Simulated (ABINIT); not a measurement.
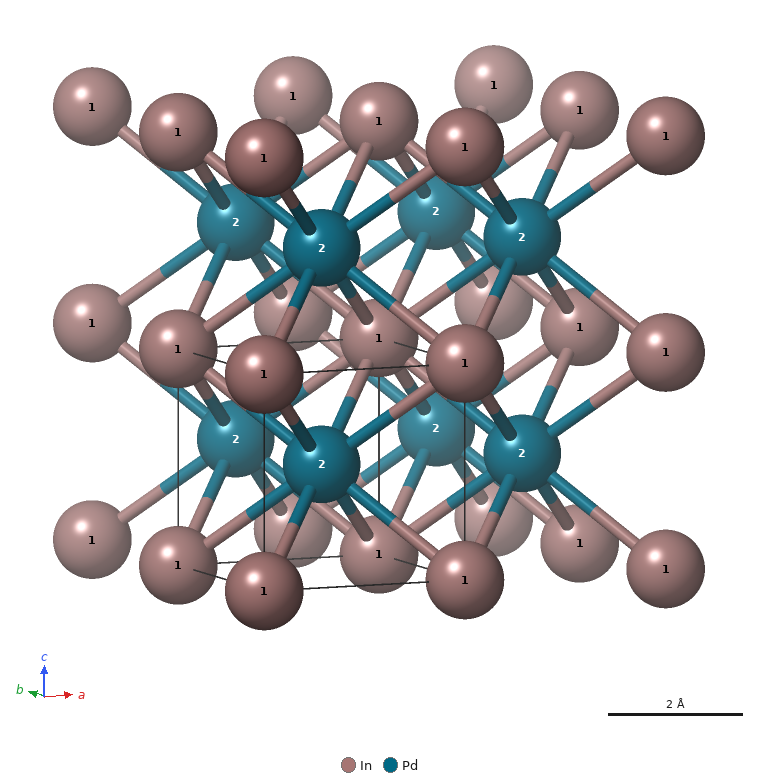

Fig. 1: The structure as given in the input (ball-and-stick view of the cell of the calculation, repeated 2 × 2 × 2, seen slightly off an axis; atoms are numbered from 1 in the order of the input). An atom can appear more than once, as a periodic image.

**InPd: positron calculation (part 1 of 2)**

System: InPd (2 atoms in the cell).
Method: Kohn-Sham DFT of a periodic cell, LDA, JTH PAW LDA v2.0, no spin polarisation (ABINIT 10.8.3).

The structure derives from a Materials Project entry.

### Input file
```
ndtset 2

pp_dirpath "./"
pseudos "In.LDA_PW-JTH.xml, Pd.LDA_PW-JTH.xml"

acell 3*1.0
rprim
     6.1829661455     0.0000000000     0.0000000000
     0.0000000000     6.1829661455     0.0000000000
     0.0000000000     0.0000000000     6.1829661455
ntypat 2
znucl 49 46
natom 2
typat 1 2
xred
            0.0            0.0            0.0
            1/2            1/2            1/2

ecut 16.0
pawecutdg 32.0

ixc 7

nstep 80

iomode 3
prteig 0
prtebands 0
prtwf 0

kptopt1 1
ngkpt1 6 6 6
nshiftk1 1
shiftk1 0.0 0.0 0.0
nband1 20
occopt1 4
tsmear1 0.136 eV
tolvrs1 1.0e-10
prtden1 1

positron2 1
ixcpositron2 3
getden2 1
kptopt2 0
nkpt2 1
kpt2 0.0 0.0 0.0
nband2 1
occopt2 2
occ2 1.0
posocc2 1.0
toldfe2 1.0e-7
nline2 10
nnsclo2 2
optforces2 0
optstress2 0
prtden2 0
```

Hardware: 1 thread of Intel Xeon (Granite Rapids), 32 GiB of memory available, shared host.

Launch command:
```bash
abinit run.abi > log 2>&1
```

### What the program printed
```
.Version 10.8.3 of ABINIT
 DATASET    1 : space group Pm -3 m (#221); Bravais cP (primitive cubic)
================================================================================
 Values of the parameters that define the memory need for DATASET  1.
     intxc =       0    ionmov =       0      iscf =      17    lmnmax =      18
     lnmax =       6     mgfft =      24  mpssoang =       3    mqgrid =    3001
     natom =       2  nloc_mem =       2    nspden =       1   nspinor =       1
    nsppol =       1      nsym =      48    n1xccc =       1    ntypat =       2
    occopt =       4   xclevel =       1
       mpw =         736          nfft =       13824          nkpt =          20
 PAW method is used; the additional fine FFT grid is defined by:
   mgfftf=        32    nfftf =     32768
================================================================================
================================================================================

 DATASET    2 : space group Pm -3 m (#221); Bravais cP (primitive cubic)
================================================================================
 Values of the parameters that define the memory need for DATASET  2.
     intxc =       0    ionmov =       0      iscf =      17    lmnmax =      18
     lnmax =       6     mgfft =      24  mpssoang =       3    mqgrid =    3001
     natom =       2  nloc_mem =       2    nspden =       1   nspinor =       1
    nsppol =       1      nsym =      48    n1xccc =       1    ntypat =       2
    occopt =       2   xclevel =       1
       mpw =         370          nfft =       13824          nkpt =           1
 PAW method is used; the additional fine FFT grid is defined by:
   mgfftf=        32    nfftf =     32768
================================================================================
================================================================================

--------------------------------------------------------------------------------
------------- Echo of variables that govern the present computation ------------
--------------------------------------------------------------------------------
 -outvars: echo values of preprocessed input variables --------
            acell      1.0000000000E+00  1.0000000000E+00  1.0000000000E+00 Bohr
              amu      1.14820000E+02  1.06420000E+02
             ecut      1.60000000E+01 Hartree
           getden1          0
           getden2          1
              ixc           7
      ixcpositron1          1
      ixcpositron2          3
           jdtset        1    2
           kptopt1          1
           kptopt2          0
         kptrlatt        6    0    0      0    6    0      0    0    6
          kptrlen1     3.70977969E+01
          kptrlen2     3.00000000E+01
            natom           2
            nband1         20
            nband2          1
           ndtset           2
            ngfft          24      24      24
          ngfftdg          32      32      32
             nkpt1         20
             nkpt2          1
            nline1          4
            nline2         10
           nnsclo1          0
           nnsclo2          2
            nstep          80
             nsym          48
           ntypat           2
           occopt1          4
           occopt2          2
        optforces1          2
        optforces2          0
        optstress1          1
        optstress2          0
        pawecutdg      3.20000000E+01 Hartree
         positron1          0
         positron2          1
           prtden1          1
           prtden2          0
        prtebands           0
           prteig           0
            prtwf           0
            rprim      6.1829661455E+00  0.0000000000E+00  0.0000000000E+00
                       0.0000000000E+00  6.1829661455E+00  0.0000000000E+00
                       0.0000000000E+00  0.0000000000E+00  6.1829661455E+00
           shiftk1     0.00000000E+00  0.00000000E+00  0.00000000E+00
           shiftk2     5.00000000E-01  5.00000000E-01  5.00000000E-01
          spgroup         221
           toldfe1     0.00000000E+00 Hartree
           toldfe2     1.00000000E-07 Hartree
           tolvrs1     1.00000000E-10
           tolvrs2     0.00000000E+00
           tsmear1     4.99790782E-03 Hartree
           tsmear2     1.00000000E-02 Hartree
            typat      1  2
           useylm           1
           xangst      0.0000000000E+00  0.0000000000E+00  0.0000000000E+00
                       1.6359423889E+00  1.6359423889E+00  1.6359423889E+00
            xcart      0.0000000000E+00  0.0000000000E+00  0.0000000000E+00
                       3.0914830728E+00  3.0914830728E+00  3.0914830728E+00
             xred      0.0000000000E+00  0.0000000000E+00  0.0000000000E+00
                       5.0000000000E-01  5.0000000000E-01  5.0000000000E-01
            znucl       49.00000   46.00000

================================================================================

 chkinp: Checking input parameters for consistency, jdtset=   1.

 chkinp: Checking input parameters for consistency, jdtset=   2.

================================================================================
== DATASET  1 ==================================================================

--- !DatasetInfo
iteration_state: {dtset: 1, }
dimensions: {natom: 2, nkpt: 20, mband: 20, nsppol: 1, nspinor: 1, nspden: 1, mpw: 736, }
cutoff_energies: {ecut:  16.0, pawecutdg:  32.0, }
electrons: {nelect:   3.10000000E+01, charge:   0.00000000E+00, occopt:   4.00000000E+00, tsmear:   4.99790782E-03, }
meta: {optdriver: 0, ionmov: 0, optcell: 0, iscf: 17, paral_kgb: 0, }
...

 Exchange-correlation functional for the present dataset will be:
  LDA: Perdew-Wang 92 LSD fit to Ceperley-Alder data - ixc=7
  J.P.Perdew and Y.Wang, PRB 45, 13244 (1992)

 Real(R)+Recip(G) space primitive vectors, cartesian coordinates (Bohr,Bohr^-1):
 R(1)=  6.1829661  0.0000000  0.0000000  G(1)=  0.1617347  0.0000000  0.0000000
 R(2)=  0.0000000  6.1829661  0.0000000  G(2)=  0.0000000  0.1617347  0.0000000
 R(3)=  0.0000000  0.0000000  6.1829661  G(3)=  0.0000000  0.0000000  0.1617347
 Unit cell volume ucvol=  2.3636905E+02 bohr^3
 Angles (23,13,12)=  9.00000000E+01  9.00000000E+01  9.00000000E+01 degrees

 Coarse grid specifications (used for wave-functions):

 getcut: wavevector=  0.0000  0.0000  0.0000  ngfft=  24  24  24
         ecut(hartree)=     16.000   => boxcut(ratio)=   2.15570

 Fine grid specifications (used for densities):

 getcut: wavevector=  0.0000  0.0000  0.0000  ngfft=  32  32  32
         ecut(hartree)=     32.000   => boxcut(ratio)=   2.03242

--- Pseudopotential description ------------------------------------------------
- pspini: atom type   1  psp file is ./In.LDA_PW-JTH.xml
 Pseudopotential format is: paw10
 basis_size (lnmax)=  6 (lmn_size= 18), orbitals=   0   0   1   1   2   2
 Spheres core radius: rc_sph= 2.50644782
 Shapefunction is BESSEL type: shapef(r,l)=aa(1,l)*jl(q(1,l)*r)+aa(2,l)*jl(q(2,l)*r)
 Radius for shape functions =  1.40569481
 Compensation charge density is not taken into account in XC energy/potential

- pspini: atom type   2  psp file is ./Pd.LDA_PW-JTH.xml
 Pseudopotential format is: paw10
 basis_size (lnmax)=  6 (lmn_size= 18), orbitals=   0   0   1   1   2   2
 Spheres core radius: rc_sph= 2.51164926
 Shapefunction is SIN type: shapef(r)=[sin(pi*r/rshp)/(pi*r/rshp)]**2
 Radius for shape functions =  2.51164926
 Compensation charge density is not taken into account in XC energy/potential

   2.15859013E+03                                ecore*ucvol(ha*bohr**3)
--------------------------------------------------------------------------------

================================================================================

--- !BeginCycle
iteration_state: {dtset: 1, }
solver: {iscf: 17, nstep: 80, nline: 4, wfoptalg: 10, }
tolerances: {tolvrs: 1.00E-10, }
...

     iter   Etot(hartree)      deltaE(h)  residm     nres2
 ETOT  1  -178.69842103822    -1.787E+02 7.172E+01 7.572E+01
 ETOT  2  -187.62098109866    -8.923E+00 1.017E-01 5.986E+01
 ETOT  3  -187.34054633273     2.804E-01 9.143E-02 1.529E+01
 ETOT  4  -187.31142505322     2.912E-02 6.893E-02 6.053E+00
 ETOT  5  -187.29200870591     1.942E-02 1.112E-02 1.605E+00
 ETOT  6  -187.28766560187     4.343E-03 3.082E-03 2.609E-01
 ETOT  7  -187.28789916359    -2.336E-04 2.000E-03 2.355E-01
 ETOT  8  -187.28694505594     9.541E-04 6.768E-04 8.729E-02
 ETOT  9  -187.28638818374     5.569E-04 3.714E-04 6.179E-03
 ETOT 10  -187.28638814027     4.346E-08 5.069E-04 2.053E-03
 ETOT 11  -187.28638898476    -8.445E-07 6.103E-04 1.600E-03
 ETOT 12  -187.28639498433    -6.000E-06 8.189E-04 4.601E-03
 ETOT 13  -187.28638212025     1.286E-05 7.051E-04 2.893E-04
 ETOT 14  -187.28638218348    -6.323E-08 1.006E-03 2.018E-05
 ETOT 15  -187.28638224723    -6.375E-08 7.913E-04 5.949E-06
 ETOT 16  -187.28638222955     1.769E-08 7.386E-04 3.390E-07
 ETOT 17  -187.28638223450    -4.950E-09 5.095E-04 9.251E-09
 ETOT 18  -187.28638223609    -1.594E-09 4.121E-04 4.397E-09
 ETOT 19  -187.28638223632    -2.312E-10 2.671E-04 1.719E-09
 ETOT 20  -187.28638223636    -4.039E-11 2.000E-04 1.132E-10
 ETOT 21  -187.28638223637    -1.137E-11 1.261E-04 1.412E-10
 ETOT 22  -187.28638223638    -1.535E-12 9.097E-05 3.478E-11

 At SCF step   22       nres2   =  3.48E-11 < tolvrs=  1.00E-10 =>converged.

 Cartesian components of stress tensor (hartree/bohr^3)
  sigma(1 1)=  2.84579846E-04  sigma(3 2)=  0.00000000E+00
  sigma(2 2)=  2.84579846E-04  sigma(3 1)=  0.00000000E+00
  sigma(3 3)=  2.84579846E-04  sigma(2 1)=  0.00000000E+00

--- !ResultsGS
iteration_state: {dtset: 1, }
comment   : Summary of ground state results
lattice_vectors:
- [  6.1829661,   0.0000000,   0.0000000, ]
- [  0.0000000,   6.1829661,   0.0000000, ]
- [  0.0000000,   0.0000000,   6.1829661, ]
lattice_lengths: [   6.18297,    6.18297,    6.18297, ]
lattice_angles: [ 90.000,  90.000,  90.000, ] # degrees, (23, 13, 12)
lattice_volume:   2.3636905E+02
convergence: {deltae: -1.535E-12, res2:  3.478E-11, residm:  9.097E-05, diffor: null, }
etotal    :  -1.87286382E+02
entropy   :   0.00000000E+00
fermie    :   3.63485193E-01
cartesian_stress_tensor: # hartree/bohr^3
- [  2.84579846E-04,   0.00000000E+00,   0.00000000E+00, ]
- [  0.00000000E+00,   2.84579846E-04,   0.00000000E+00, ]
- [  0.00000000E+00,   0.00000000E+00,   2.84579846E-04, ]
pressure_GPa:  -8.3726E+00
xred      :
- [  0.0000E+00,   0.0000E+00,   0.0000E+00, In]
- [  5.0000E-01,   5.0000E-01,   5.0000E-01, Pd]
cartesian_forces: # hartree/bohr
- [ -0.00000000E+00,  -0.00000000E+00,  -0.00000000E+00, ]
- [ -0.00000000E+00,  -0.00000000E+00,  -0.00000000E+00, ]
force_length_stats: {min:   0.00000000E+00, max:   0.00000000E+00, mean:   0.00000000E+00, }
...

 Integrated electronic density in atomic spheres:
 ------------------------------------------------
 Atom  Sphere_radius  Integrated_density
    1        2.50645         11.23145038
    2        2.51165         16.89522237

================================================================================

 ----iterations are completed or convergence reached----

 Mean square residual over all n,k,spin=   25.144E-08; max=  90.966E-06
 reduced coordinates (array xred) for    2 atoms
       0.000000000000      0.000000000000      0.000000000000
       0.500000000000      0.500000000000      0.500000000000
 rms dE/dt=  0.0000E+00; max dE/dt=  0.0000E+00; dE/dt below (all hartree)
    1       0.000000000000      0.000000000000      0.000000000000
    2       0.000000000000      0.000000000000      0.000000000000

 cartesian coordinates (angstrom) at end:
    1      0.00000000000000     0.00000000000000     0.00000000000000
    2      1.63594238888184     1.63594238888184     1.63594238888184
```
